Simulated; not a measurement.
# Spinning sidebands of ²⁹Si in LiCrSi₂O₆

LiCrSi₂O₆ in the monoclinic space group C2/c. Each Cr ion has spin 3/2; the little of its spin density that sits at the other nuclei shifts their NMR lines. That density was computed with PBEsol (U = 3.7 eV on Cr), relaxed atoms and all moments parallel, and scaled down to the polarisation that a field gives above the ordering temperature, as S(S + 1)/(T − θ), with θ set to zero, which leaves the size of the shifts rough. The spread of the sidebands comes from the dipole fields of the ions. The spectra are drawn for 4.7 T (39.8 MHz) and 320 K, with lines of a set width; real ones are often much broader and then run together.

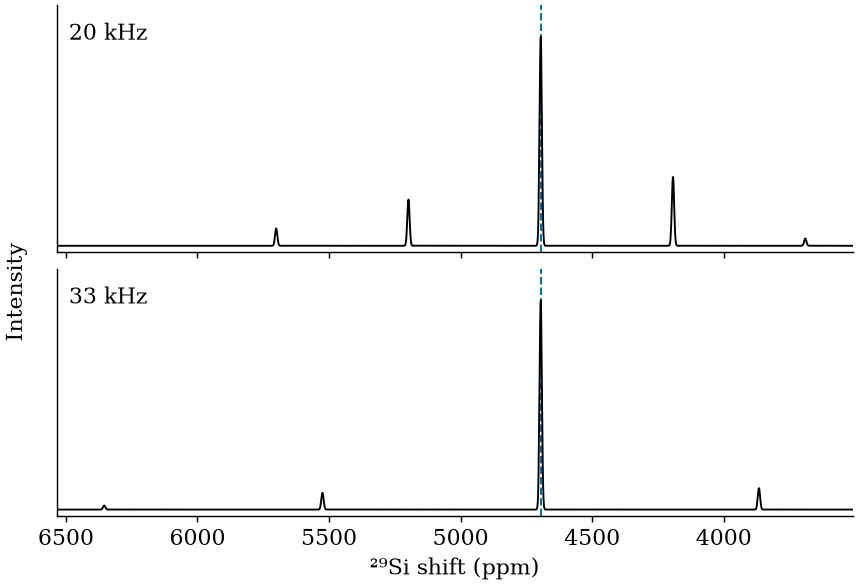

The isotropic line stands at 4696 ppm (dashed) in both spectra. All others are sidebands, 503 ppm apart at 20 kHz and 829 ppm at 33 kHz, so they move when the rate changes and give themselves away. Faster spinning also leaves fewer of them. Orbital shifts and those from an anisotropic g aren't included.

Measured cost: 13 s on 8 threads of Arm Neoverse V1, shared host (SCF and fields at the nuclei, PBEsol+U, spin-polarised, LiCrSi2O6, 20 atoms, k-mesh 4×4×4, cutoff 420 eV).
